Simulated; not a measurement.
# ZnNi3Sb2: a trial structure relaxed, part 3 of 4

Aim: relax ZnNi3Sb2 from this start, structure listed in a database for this formula (P-3m1, No. 164), and see where it ends.

DFT PBEsol, scalar-relativistic, plane waves, PAW.

## Step 4: The relaxation

input.yaml

```yaml
crystal:
  lattice:
    - [4.0925896035, 0.0, 0.0]
    - [-2.0462948017, 3.5442865639, 0.0]
    - [0.0, 0.0, 6.2470865256]
  atoms:
    - { symbol: Zn, position: [0.0, 0.0, 0.0] }
    - { symbol: Ni, position: [0.0, 0.0, 0.5] }
    - { symbol: Ni, position: [0.3333333333, 0.6666666667, 0.8896995612] }
    - { symbol: Ni, position: [0.6666666667, 0.3333333333, 0.1103004388] }
    - { symbol: Sb, position: [0.3333333333, 0.6666666667, 0.3008867124] }
    - { symbol: Sb, position: [0.6666666667, 0.3333333333, 0.6991132876] }
basis:
  ecutwfc: 420
kpoints:
  mp_grid: { grid: [12, 12, 6] }
hamiltonian:
  xc: pbesol
scf:
  occupations: { method: gaussian, width: 0.1 }
output:
  forces: true
  stress: true
  eigenvalues: true
relax:
  adjacent_minimum: "off"
  f_tol: 0.01
  max_steps: 80
  cell: { stress_tol: 0.05 }
```

Command:

```sh
> dft run input.yaml --threads 1 --pin off --max-ram 2560MiB --backend cpu --events-out ev --progress --plain --runs-dir out
```

What it wrote:

```text
Warning: RAYON_NUM_THREADS=1 ignored (pool sized by the plan → 1); use --threads N
[... 8 set-up lines as earlier in the session ...]
Crystal: 6 atoms, lattice volume = 90.616 Å³
Basis set: ecut = 420 eV, 1773 PW (Γ), exchange–correlation on 60×60×90 points (8 copies of the dense FFT grid, shifted against one another)
Bands: 58, of which v1, the nominal top of the filled ones, is band 48 counted from 1 (47 counted from 0)
[... 1 set-up line as earlier in the session ...]
Space group: P-3m1 (ITA 164), of the structure as read, at distance tolerance 4.5e-5 Å
k-points: 100 of 864
[... 13 set-up lines as earlier in the session ...]
SCF iter   1: F=—  HF=-33512.393660 eV  |F-HF|=—  |Δ(HF+E_count)|=         —  Δρ=1.87e-2  dr2=1.98e-1  ethr=1.77e-3  ⟨swp⟩=6.0  Hψ=21752  notcnv=0  defer=47
preconditioner: auto → Kerker (q_TF=auto, 2.755 Å⁻¹)  [metal: Δε(μ)=0.003 eV  Ē_g=15.264 eV  σ=0.100 eV  W_gap=0.02  n_scr=34 (ndim 8)  ℏωp=33.1 eV  f_vac=0.000  D(μ)=3.71/eV (n_scr^D=34)]
SCF iter   2: F=—  HF=-33512.370194 eV  |F-HF|=—  |Δ(HF+E_count)|=   2.35e-2  Δρ=5.63e-3  dr2=2.16e-2  ethr=2.07e-4  ⟨swp⟩=2.0  Hψ=7374  notcnv=0  defer=288
SCF iter   3: F=—  HF=-33512.367613 eV  |F-HF|=—  |Δ(HF+E_count)|=   2.58e-3  Δρ=1.45e-3  dr2=2.29e-3  ethr=2.25e-5  ⟨swp⟩=1.1  Hψ=5659  notcnv=0  defer=288
SCF iter   4: F=—  HF=-33512.367297 eV  |F-HF|=—  |Δ(HF+E_count)|=   3.16e-4  Δρ=3.82e-4  dr2=1.86e-4  ethr=2.38e-6  ⟨swp⟩=2.3  Hψ=8435  notcnv=0  defer=288
SCF iter   5: F=—  HF=-33512.367277 eV  |F-HF|=—  |Δ(HF+E_count)|=   2.05e-5  Δρ=2.46e-4  dr2=6.85e-5  ethr=1.93e-7  ⟨swp⟩=2.0  Hψ=8391  notcnv=0  defer=288
SCF iter   6: F=—  HF=-33512.367265 eV  |F-HF|=—  |Δ(HF+E_count)|=   1.15e-5  Δρ=7.24e-5  dr2=1.42e-5  ethr=7.14e-8  ⟨swp⟩=2.0  Hψ=6407  notcnv=0  defer=288
SCF iter   7: F=—  HF=-33512.367263 eV  |F-HF|=—  |Δ(HF+E_count)|=   2.25e-6  Δρ=2.32e-5  dr2=1.31e-6  ethr=1.47e-8  ⟨swp⟩=1.7  Hψ=6028  notcnv=0  defer=288
SCF iter   8: F=-33512.367263 eV  HF=-33512.367263 eV  |F-HF|=8.52e-8  |Δ(HF+E_count)|=   1.15e-7  Δρ=8.13e-6  dr2=9.25e-8  ethr=1.04e-10  ⟨swp⟩=8.6  Hψ=29621  notcnv=0
SCF 1 converged in 8 iterations: F = -33512.367263 eV  dr2 = 9.25e-8
relax step   1: F+E_penalty+E_count = -33512.36726278 eV  Δ(F+E_penalty+E_count) = +0.000e0 eV  max|allowed force component| = 3.875e-2 eV/Å  Δτ_max = 0.0000 Å  P = +0.107 GPa  Ω = 90.616 Å³  (8 SCF iters, dr2 threshold 1.00e-7 eV, accepted)
Crystal: 6 atoms, lattice volume = 91.104 Å³
Basis set: ecut = 420 eV, 1785 PW (Γ), exchange–correlation on 60×60×90 points (8 copies of the dense FFT grid, shifted against one another)
[... 2 set-up lines as earlier in the session ...]
iter 1 solved again at ethr=3.53e-6 eV; its pass at ethr=3.10e-3 eV (dr2=3.39e-3 eV) is discarded
SCF iter   1: F=—  HF=-33512.370295 eV  |F-HF|=—  |Δ(HF+E_count)|=         —  Δρ=2.08e-3  dr2=3.31e-3  ethr=3.53e-6  ⟨swp⟩=2.0  Hψ=29491  notcnv=0
preconditioner: auto → Kerker (q_TF=auto, 2.752 Å⁻¹)  [metal: Δε(μ)=0.014 eV  Ē_g=15.274 eV  σ=0.100 eV  W_gap=0.08  n_scr=34 (ndim 8)  ℏωp=33.0 eV  f_vac=0.000  D(μ)=3.75/eV (n_scr^D=34)]
SCF iter   2: F=—  HF=-33512.369953 eV  |F-HF|=—  |Δ(HF+E_count)|=   3.43e-4  Δρ=8.23e-4  dr2=6.95e-4  ethr=3.45e-6  ⟨swp⟩=1.0  Hψ=5800  notcnv=0
SCF iter   3: F=—  HF=-33512.369843 eV  |F-HF|=—  |Δ(HF+E_count)|=   1.10e-4  Δρ=2.04e-4  dr2=7.30e-5  ethr=7.24e-7  ⟨swp⟩=1.0  Hψ=5807  notcnv=0
SCF iter   4: F=—  HF=-33512.369836 eV  |F-HF|=—  |Δ(HF+E_count)|=   6.53e-6  Δρ=9.31e-5  dr2=7.56e-6  ethr=7.61e-8  ⟨swp⟩=2.0  Hψ=8112  notcnv=0
SCF iter   5: F=—  HF=-33512.369836 eV  |F-HF|=—  |Δ(HF+E_count)|=   2.96e-7  Δρ=6.58e-5  dr2=2.63e-6  ethr=7.88e-9  ⟨swp⟩=2.0  Hψ=8046  notcnv=0
SCF iter   6: F=-33512.369834 eV  HF=-33512.369834 eV  |F-HF|=3.23e-7  |Δ(HF+E_count)|=   1.81e-6  Δρ=1.93e-5  dr2=4.61e-7  ethr=6.25e-10  ⟨swp⟩=3.5  Hψ=24112  notcnv=0
SCF 2 converged in 6 iterations: F = -33512.369834 eV  dr2 = 4.61e-7
relax step   2: F+E_penalty+E_count = -33512.36983388 eV  Δ(F+E_penalty+E_count) = -2.571e-3 eV  max|allowed force component| = 5.675e-2 eV/Å  Δτ_max = 0.0083 Å  P = -0.364 GPa  Ω = 91.104 Å³  energy of the carried Pulay correction = -2.445e-4 eV  (6 SCF iters, dr2 threshold 6.00e-7 eV, accepted)
Crystal: 6 atoms, lattice volume = 91.157 Å³
iter 1 solved again at ethr=5.62e-6 eV; its pass at ethr=3.10e-3 eV (dr2=5.40e-3 eV) is discarded
SCF iter   1: F=—  HF=-33512.375900 eV  |F-HF|=—  |Δ(HF+E_count)|=         —  Δρ=2.88e-3  dr2=5.24e-3  ethr=5.62e-6  ⟨swp⟩=2.2  Hψ=30341  notcnv=0
preconditioner: auto → Kerker (q_TF=auto, 2.752 Å⁻¹)  [metal: Δε(μ)=0.023 eV  Ē_g=15.283 eV  σ=0.100 eV  W_gap=0.13  n_scr=34 (ndim 8)  ℏωp=33.0 eV  f_vac=0.000  D(μ)=3.99/eV (n_scr^D=34)]
SCF iter   2: F=—  HF=-33512.374955 eV  |F-HF|=—  |Δ(HF+E_count)|=   9.45e-4  Δρ=1.27e-3  dr2=1.45e-3  ethr=5.46e-6  ⟨swp⟩=1.0  Hψ=5801  notcnv=0
SCF iter   3: F=—  HF=-33512.374579 eV  |F-HF|=—  |Δ(HF+E_count)|=   3.76e-4  Δρ=2.75e-4  dr2=1.21e-4  ethr=1.51e-6  ⟨swp⟩=2.0  Hψ=7533  notcnv=0
SCF iter   4: F=—  HF=-33512.374566 eV  |F-HF|=—  |Δ(HF+E_count)|=   1.38e-5  Δρ=1.54e-4  dr2=2.56e-5  ethr=1.26e-7  ⟨swp⟩=2.2  Hψ=9473  notcnv=0
SCF iter   5: F=—  HF=-33512.374562 eV  |F-HF|=—  |Δ(HF+E_count)|=   3.52e-6  Δρ=6.44e-5  dr2=2.83e-6  ethr=2.67e-8  ⟨swp⟩=2.0  Hψ=6743  notcnv=0
SCF iter   6: F=—  HF=-33512.374561 eV  |F-HF|=—  |Δ(HF+E_count)|=   1.01e-6  Δρ=2.73e-5  dr2=8.25e-7  ethr=6.25e-10  ⟨swp⟩=7.1  Hψ=27298  notcnv=0
SCF iter   7: F=-33512.374561 eV  HF=-33512.374561 eV  |F-HF|=9.85e-8  |Δ(HF+E_count)|=   1.89e-7  Δρ=8.44e-6  dr2=1.22e-7  ethr=6.25e-10  ⟨swp⟩=5.2  Hψ=23622  notcnv=0
SCF 3 converged in 7 iterations: F = -33512.374561 eV  dr2 = 1.22e-7
relax step   3: F+E_penalty+E_count = -33512.37456078 eV  Δ(F+E_penalty+E_count) = -4.727e-3 eV  max|allowed force component| = 6.168e-2 eV/Å  Δτ_max = 0.0186 Å  P = -0.088 GPa  Ω = 91.157 Å³  energy of the carried Pulay correction = -2.705e-4 eV  (7 SCF iters, dr2 threshold 6.00e-7 eV, accepted)
Crystal: 6 atoms, lattice volume = 91.755 Å³
iter 1 solved again at ethr=3.64e-5 eV; its pass at ethr=3.10e-3 eV (dr2=3.49e-2 eV) is discarded
SCF iter   1: F=—  HF=-33512.387779 eV  |F-HF|=—  |Δ(HF+E_count)|=         —  Δρ=6.65e-3  dr2=3.35e-2  ethr=3.64e-5  ⟨swp⟩=2.0  Hψ=31572  notcnv=0
preconditioner: auto → Kerker (q_TF=auto, 2.749 Å⁻¹)  [metal: Δε(μ)=0.003 eV  Ē_g=15.267 eV  σ=0.100 eV  W_gap=0.02  n_scr=34 (ndim 8)  ℏωp=32.9 eV  f_vac=0.000  D(μ)=3.79/eV (n_scr^D=34)]
SCF iter   2: F=—  HF=-33512.380786 eV  |F-HF|=—  |Δ(HF+E_count)|=   6.99e-3  Δρ=3.35e-3  dr2=1.20e-2  ethr=3.49e-5  ⟨swp⟩=1.0  Hψ=5800  notcnv=0
SCF iter   3: F=—  HF=-33512.377402 eV  |F-HF|=—  |Δ(HF+E_count)|=   3.38e-3  Δρ=6.00e-4  dr2=4.64e-4  ethr=1.25e-5  ⟨swp⟩=2.4  Hψ=10267  notcnv=0
SCF iter   4: F=—  HF=-33512.377360 eV  |F-HF|=—  |Δ(HF+E_count)|=   4.20e-5  Δρ=3.52e-4  dr2=1.26e-4  ethr=4.83e-7  ⟨swp⟩=2.2  Hψ=8344  notcnv=0
SCF iter   5: F=—  HF=-33512.377346 eV  |F-HF|=—  |Δ(HF+E_count)|=   1.39e-5  Δρ=1.65e-4  dr2=2.77e-5  ethr=1.31e-7  ⟨swp⟩=2.5  Hψ=9008  notcnv=0
SCF iter   6: F=—  HF=-33512.377335 eV  |F-HF|=—  |Δ(HF+E_count)|=   1.14e-5  Δρ=7.78e-5  dr2=5.02e-6  ethr=2.89e-8  ⟨swp⟩=2.2  Hψ=8313  notcnv=0
SCF iter   7: F=—  HF=-33512.377334 eV  |F-HF|=—  |Δ(HF+E_count)|=   2.71e-7  Δρ=1.82e-5  dr2=4.28e-7  ethr=5.23e-9  ⟨swp⟩=2.0  Hψ=9281  notcnv=0
SCF iter   8: F=-33512.377334 eV  HF=-33512.377334 eV  |F-HF|=3.71e-8  |Δ(HF+E_count)|=   7.74e-8  Δρ=6.10e-6  dr2=5.61e-8  ethr=2.48e-10  ⟨swp⟩=6.7  Hψ=26305  notcnv=0
SCF 4 converged in 8 iterations: F = -33512.377334 eV  dr2 = 5.61e-8
relax step   4: F+E_penalty+E_count = -33512.37733424 eV  Δ(F+E_penalty+E_count) = -2.773e-3 eV  max|allowed force component| = 2.034e-2 eV/Å  Δτ_max = 0.0534 Å  P = -0.050 GPa  Ω = 91.755 Å³  energy of the carried Pulay correction = -5.681e-4 eV  (8 SCF iters, dr2 threshold 2.38e-7 eV, accepted)
Crystal: 6 atoms, lattice volume = 91.500 Å³
iter 1 solved again at ethr=4.08e-6 eV; its pass at ethr=3.10e-3 eV (dr2=3.91e-3 eV) is discarded
SCF iter   1: F=—  HF=-33512.379129 eV  |F-HF|=—  |Δ(HF+E_count)|=         —  Δρ=2.41e-3  dr2=3.84e-3  ethr=4.08e-6  ⟨swp⟩=2.1  Hψ=29140  notcnv=0
preconditioner: auto → Kerker (q_TF=auto, 2.750 Å⁻¹)  [metal: Δε(μ)=0.006 eV  Ē_g=15.273 eV  σ=0.100 eV  W_gap=0.03  n_scr=34 (ndim 8)  ℏωp=32.9 eV  f_vac=0.000  D(μ)=3.90/eV (n_scr^D=34)]
SCF iter   2: F=—  HF=-33512.378514 eV  |F-HF|=—  |Δ(HF+E_count)|=   6.15e-4  Δρ=1.06e-3  dr2=9.28e-4  ethr=4.00e-6  ⟨swp⟩=1.0  Hψ=5800  notcnv=0
SCF iter   3: F=—  HF=-33512.378279 eV  |F-HF|=—  |Δ(HF+E_count)|=   2.35e-4  Δρ=1.82e-4  dr2=4.32e-5  ethr=9.67e-7  ⟨swp⟩=2.0  Hψ=7629  notcnv=0
SCF iter   4: F=—  HF=-33512.378276 eV  |F-HF|=—  |Δ(HF+E_count)|=   2.48e-6  Δρ=1.03e-4  dr2=7.10e-6  ethr=4.50e-8  ⟨swp⟩=2.1  Hψ=10512  notcnv=0
SCF iter   5: F=—  HF=-33512.378275 eV  |F-HF|=—  |Δ(HF+E_count)|=   9.35e-7  Δρ=4.15e-5  dr2=1.49e-6  ethr=7.40e-9  ⟨swp⟩=2.7  Hψ=8929  notcnv=0
SCF iter   6: F=—  HF=-33512.378275 eV  |F-HF|=—  |Δ(HF+E_count)|=   6.37e-7  Δρ=1.83e-5  dr2=2.00e-7  ethr=1.55e-9  ⟨swp⟩=2.1  Hψ=7801  notcnv=0
SCF iter   7: F=-33512.378275 eV  HF=-33512.378275 eV  |F-HF|=2.60e-8  |Δ(HF+E_count)|=   1.70e-8  Δρ=5.88e-6  dr2=2.76e-8  ethr=1.49e-10  ⟨swp⟩=6.5  Hψ=25665  notcnv=0
SCF 5 converged in 7 iterations: F = -33512.378275 eV  dr2 = 2.76e-8
relax step   5: F+E_penalty+E_count = -33512.37827476 eV  Δ(F+E_penalty+E_count) = -9.405e-4 eV  max|allowed force component| = 2.781e-3 eV/Å  Δτ_max = 0.0151 Å  P = +0.022 GPa  Ω = 91.500 Å³  energy of the carried Pulay correction = -4.418e-4 eV  (7 SCF iters, dr2 threshold 1.43e-7 eV, accepted)
[... 1 set-up line as earlier in the session ...]
iter 1 solved again at ethr=2.57e-7 eV; its pass at ethr=3.10e-3 eV (dr2=2.47e-4 eV) is discarded
SCF iter   1: F=—  HF=-33512.378474 eV  |F-HF|=—  |Δ(HF+E_count)|=         —  Δρ=5.70e-4  dr2=6.49e-6  ethr=2.57e-7  ⟨swp⟩=3.0  Hψ=37250  notcnv=0
preconditioner: auto → Kerker (q_TF=auto, 2.750 Å⁻¹)  [metal: Δε(μ)=0.017 eV  Ē_g=15.271 eV  σ=0.100 eV  W_gap=0.09  n_scr=34 (ndim 8)  ℏωp=32.9 eV  f_vac=0.000  D(μ)=3.91/eV (n_scr^D=34)]
SCF iter   2: F=—  HF=-33512.378610 eV  |F-HF|=—  |Δ(HF+E_count)|=   1.36e-4  Δρ=2.91e-4  dr2=1.84e-6  ethr=6.76e-9  ⟨swp⟩=1.7  Hψ=7022  notcnv=0
SCF iter   3: F=—  HF=-33512.378662 eV  |F-HF|=—  |Δ(HF+E_count)|=   5.29e-5  Δρ=1.16e-5  dr2=5.57e-8  ethr=1.92e-9  ⟨swp⟩=2.0  Hψ=6165  notcnv=0
SCF iter   4: F=—  HF=-33512.378662 eV  |F-HF|=—  |Δ(HF+E_count)|=   1.89e-8  Δρ=2.30e-6  dr2=3.07e-9  ethr=5.80e-11  ⟨swp⟩=2.0  Hψ=8549  notcnv=0
SCF iter   5: F=—  HF=-33512.378662 eV  |F-HF|=—  |Δ(HF+E_count)|=  4.00e-10  Δρ=1.08e-6  dr2=8.79e-10  ethr=3.19e-12  ⟨swp⟩=2.1  Hψ=9229  notcnv=0
SCF iter   6: F=—  HF=-33512.378662 eV  |F-HF|=—  |Δ(HF+E_count)|=  3.13e-10  Δρ=6.16e-7  dr2=2.82e-10  ethr=1.00e-12  ⟨swp⟩=2.0  Hψ=8399  notcnv=0
SCF iter   7: F=-33512.378662 eV  HF=-33512.378662 eV  |F-HF|=1.46e-11  |Δ(HF+E_count)|=  2.18e-11  Δρ=1.26e-7  dr2=2.16e-11  ethr=1.00e-12  ⟨swp⟩=3.2  Hψ=21744  notcnv=0
SCF 6 converged in 7 iterations: F = -33512.378662 eV  dr2 = 2.16e-11
relax step   6: F+E_penalty+E_count = -33512.37866241 eV  Δ(F+E_penalty+E_count) = -3.876e-4 eV  max|allowed force component| = 2.859e-3 eV/Å  Δτ_max = 0.0000 Å  P = +0.025 GPa  Ω = 91.500 Å³  stress off target by 3.76e-2 GPa  SCF on the basis re-selected at this cell (its energy is not comparable with the rows above)  (7 SCF iters)
basis re-selected at this cell: Δ(F+E_penalty+E_count) = -3.876e-4 eV, ΔP = +0.003 GPa vs the last step (what re-selecting the basis moved, of the pressure what is left beyond the Pulay correction that the steps carried, after the strain that the cell walked since its last selection, with what the two solves' SCF thresholds leave and, on support functions, any second-order correction that the steps lacked; it is no measure of the basis error at this ecutwfc). This SCF's stress stands 3.76e-2 GPa from its target on what of the cell is left free (relax.cell.stress_tol is 5.00e-2 GPa) and its largest allowed force component is 2.86e-3 eV/Å (relax.f_tol is 1.00e-2 eV/Å): within both
SCF converged after 7 iterations
Free energy (F): -33512.378662 eV
Harris-Foulkes:  -33512.378662 eV  (|F-HF|=1.46e-11)
Internal energy: -33512.359123 eV  (E = F + TS)
E sigma→0 (E₀):  -33512.368893 eV
Entropy (-TS):   -0.019539 eV (-3.257 meV/atom)
Fermi energy:    15.358908 eV
--- Per-component energies (eV) ---
  E_band       = -1071.969223
  E_kinetic    = 1409.657196
  E_local      = -16458.859330  (includes V_loc(G=0)·N_el)
  E_nonlocal   = 3273.526000
  E_hartree    = 7135.793710
  E_xc         = -666.845814
  E_vxc        = -577.487009  (∫ρ·V_xc dr)
  E_paw        = -15594.363483  (= ΣΔE_a)
  E_vpaw       = -2990.394825  (= ΣTr[D̂ρ^β])
  E_aug_tail   = 0.001073  (compensation charges beyond the density's cutoff)
  E_ewald      = -12613.321410
  E_core_change = 2.052935  (= ΣΔE_core)
  E_smearing   = -0.019539  (= −TS)
  E_closure    = -0.000000  (closes the sum)
  Σ components = -33512.378662   (vs F -33512.378662, Δ=0.00e0)
--- Forces (eV/Å), atoms counted from 1 ---
  atom   1  Zn     0.00000000    -0.00000000     0.00000000
  atom   2  Ni     0.00000000    -0.00000000     0.00000000
  atom   3  Ni     0.00000000     0.00000000     0.00285896
  atom   4  Ni    -0.00000000    -0.00000000    -0.00285896
  atom   5  Sb     0.00000000     0.00000000     0.00120945
  atom   6  Sb    -0.00000000    -0.00000000    -0.00120945
  max |Σ_I F_I| component: 9.25e-18 eV/Å
--- Stress (GPa, compression-positive) ---
        0.018902      -0.000000       0.000000
       -0.000000       0.018902      -0.000000
        0.000000      -0.000000       0.037561
  P = ⅓ Tr σ = 0.0251 GPa (0.251 kbar)
--- Band table (eV; the first three rows and the last of 100) ---
  k-point 0: bands = ["-87.3688", "-87.3620", "-87.2722", "-47.9571", "-47.9466", "-47.9466", "-47.9431", "-47.9187", "-47.9187", "-47.8702", "-47.8702", "-47.7940", "-13.7481", "-13.7458", "-13.7458", "-13.7392", "-13.7338", "-13.7338", "-13.7073", "-13.7073", "-13.6933", "-13.6933", "2.6976", "5.2790", "7.2188", "7.9108", "7.9108", "8.0448", "8.0448", "8.4633", "11.8424", "11.8424", "12.1645", "12.1645", "12.5936", "12.9519", "12.9519", "13.5683", "13.7045", "13.7045", "13.8988", "13.9357", "13.9357", "13.9962", "13.9962", "16.2153", "16.7901", "16.7901", "17.0644", "17.0644", "17.2714", "18.9781", "19.5984", "19.5984", "20.7650", "21.4636", "21.4636", "21.8021"]
  k-point 1: bands = ["-87.3688", "-87.3620", "-87.2722", "-47.9571", "-47.9466", "-47.9466", "-47.9431", "-47.9187", "-47.9187", "-47.8702", "-47.8702", "-47.7940", "-13.7480", "-13.7457", "-13.7457", "-13.7392", "-13.7339", "-13.7339", "-13.7073", "-13.7073", "-13.6933", "-13.6933", "2.7926", "4.8872", "7.5627", "7.9115", "7.9115", "8.0452", "8.0452", "8.6427", "11.7025", "11.7025", "12.3571", "12.3584", "12.3584", "12.9585", "12.9585", "13.5694", "13.6330", "13.6330", "13.8888", "13.8888", "13.9124", "14.0588", "14.0588", "15.7883", "16.6704", "16.6704", "17.2518", "17.2518", "17.7388", "18.8162", "19.5304", "19.5304", "20.2321", "20.7442", "20.7442", "22.0191"]
  k-point 2: bands = ["-87.3688", "-87.3620", "-87.2722", "-47.9571", "-47.9466", "-47.9466", "-47.9431", "-47.9187", "-47.9187", "-47.8702", "-47.8702", "-47.7940", "-13.7477", "-13.7455", "-13.7455", "-13.7393", "-13.7340", "-13.7340", "-13.7073", "-13.7073", "-13.6934", "-13.6934", "3.0697", "4.2138", "7.8810", "7.9130", "7.9130", "8.0462", "8.0462", "9.3629", "11.5514", "11.5514", "11.6642", "12.6410", "12.6410", "12.9736", "12.9736", "13.5199", "13.5330", "13.5330", "13.7574", "13.7574", "13.9791", "14.1524", "14.1524", "15.3779", "16.5454", "16.5454", "17.5472", "17.5472", "18.2237", "18.5295", "19.3831", "19.3831", "19.6813", "20.0569", "20.0569", "21.7768"]
  k-point 99: bands = ["-87.3654", "-87.3654", "-87.2722", "-47.9579", "-47.9579", "-47.9508", "-47.9250", "-47.9250", "-47.9150", "-47.8704", "-47.8704", "-47.7940", "-13.7552", "-13.7462", "-13.7462", "-13.7313", "-13.7313", "-13.7227", "-13.7050", "-13.6964", "-13.6964", "-13.6909", "5.3959", "5.3959", "7.8067", "7.8067", "8.0585", "8.2187", "8.2187", "9.1614", "9.5474", "9.5474", "9.5534", "12.5048", "12.5048", "12.8762", "12.8762", "12.9219", "13.0731", "13.5376", "13.7679", "13.7679", "13.8096", "14.0248", "14.0248", "14.3096", "14.3096", "14.4753", "16.2016", "16.2016", "18.0087", "18.4318", "18.4318", "19.0580", "22.4212", "22.7577", "22.7577", "23.0062"]
--- Relaxed structure (5 steps of the walk, 5 accepted, 1 SCFs on fresh bases) ---
  F+E_penalty+E_count = -33512.37866241 eV   max|allowed force component| = 2.859e-3 eV/Å   (the final SCF, on the basis selected at the relaxed cell)
  cell:  # Å, volume = 91.5005 Å³
    - [4.042749032266555, -2.8515673059734184e-11, 6.856153177401706e-18]
    - [-2.021374516108582, 3.501123363082049, -3.4280765887008523e-18]
    - [1.0465496490372958e-17, -7.382028947578452e-29, 6.464562312995179]
  atoms:
    - { symbol: Zn, position: [-6.76617683706763e-35, -3.924483472819445e-35, -1.8512346716804874e-19] }
    - { symbol: Ni, position: [-1.925929944387236e-34, 6.03766688119236e-35, 0.5] }
    - { symbol: Ni, position: [0.3333333333333333, 0.6666666666666666, 0.9001208178516089] }
    - { symbol: Ni, position: [0.6666666666666665, 0.3333333333333333, 0.09987918214839112] }
    - { symbol: Sb, position: [0.3333333333333333, 0.6666666666666666, 0.3015697885912622] }
    - { symbol: Sb, position: [0.6666666666666665, 0.3333333333333333, 0.6984302114087377] }
```

It took 3.9 min on 1 thread of Arm Neoverse V1, shared host; peak memory 0.67 GiB.

Relaxation path:

```csv
step,E - E(step 1) (eV/cell),largest force component (eV/Å),pressure (GPa),volume (Å³)
1,0.0000,0.0388,0.11,90.62
2,-0.0026,0.0567,-0.36,91.10
3,-0.0073,0.0617,-0.09,91.16
4,-0.0101,0.0203,-0.05,91.76
5,-0.0110,0.0028,0.02,91.50
6,-0.0114,0.0029,0.03,91.50
```

Step 1 is the start. Step 6 repeats the geometry before it on a plane-wave basis chosen anew for that cell, so its energy need not be comparable with the rows above.

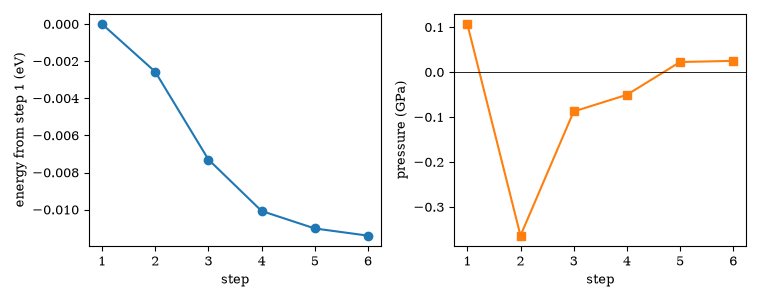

Energy and pressure along the relaxation.

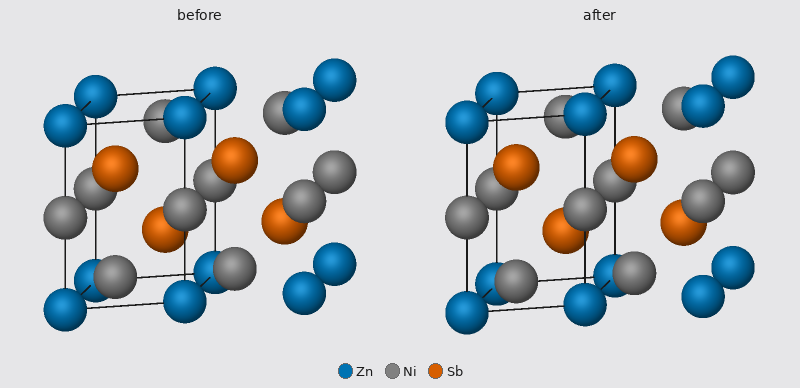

The structure before (left) and after (right) the relaxation, drawn at the same scale.

|  | before | after | change |
| --- | --- | --- | --- |
| a (Å) | 4.093 | 4.043 | -1.2 % |
| b (Å) | 4.093 | 4.043 | -1.2 % |
| c (Å) | 6.247 | 6.465 | +3.5 % |
| volume (Å³/atom) | 15.10 | 15.25 | +1.0 % |
| shortest distance (Å) | 2.461 | 2.422 | -1.6 % |
| space group (0.01 Å) | P-3m1 | P-3m1 | same |

The run keeps the 12 symmetry operations of the start, so it could not have lowered the symmetry.

[end of part 3 of 4]
